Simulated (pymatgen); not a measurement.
# X-ray and neutron powder patterns of Ti₃Bi₄O₁₂

Ti₃Bi₄O₁₂ in the monoclinic space group C2/m, with a = 5.521 Å, b = 5.410 Å, c = 16.979 Å and β = 98.1° (computed by DFT). The two patterns below are simulations from the same structure, for Cu Kα radiation (1.5418 Å) and neutrons of 2.41 Å (without magnetic scattering). The axis d doesn’t depend on the wavelength, so lines of the same planes stand at the same place.

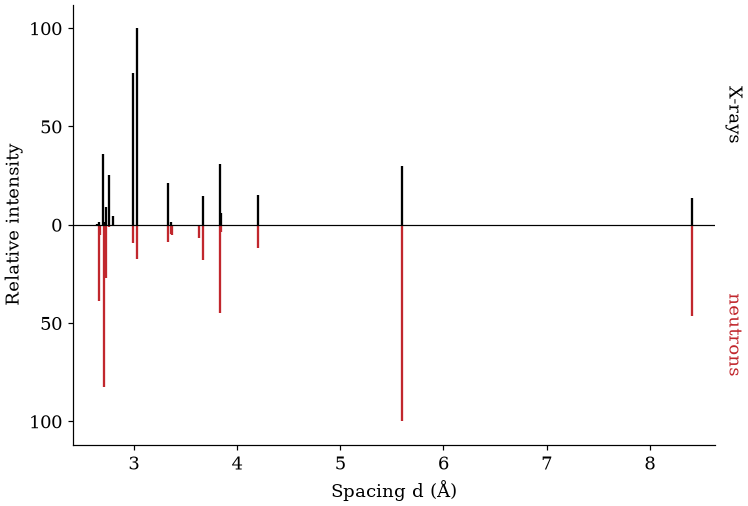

In the range that both cover, (113) (d = 3.033 Å) is the strongest line with X-rays and (003) (d = 5.603 Å) with neutrons. (114) goes from 1 % with X-rays to 83 % with neutrons. (113) goes from 100 % with X-rays to 18 % with neutrons. X-rays scatter from electrons, so Bi with 83 of them outweighs O with 8, and the atoms' scattering falls off towards small d. Neutrons scatter from nuclei, without such a fall-off, and with scattering lengths that have nothing to do with the number of electrons: 8.5 fm for Bi, −3.4 fm for Ti and 5.8 fm for O. The negative sign of Ti means a phase opposite to that of the other nuclei. The X-ray pattern was computed with B factors of 0.8 to 1.6 Å², the neutron pattern with B factors of 0.5 to 1.3 Å². Both patterns are scaled to their strongest line in the range shown; lines under about 0.5 % are missing. The structure is taken as given: this run doesn't tell whether it is the form that the compound takes at room conditions.

Measured cost of the runs behind these results (pymatgen, Ti3Bi4O12), all on 1 thread of Arm Neoverse N1, shared host:

| run | wall time |
| --- | --- |
| X-ray powder pattern | 5.1 s |
| neutron powder pattern | 3.3 s |
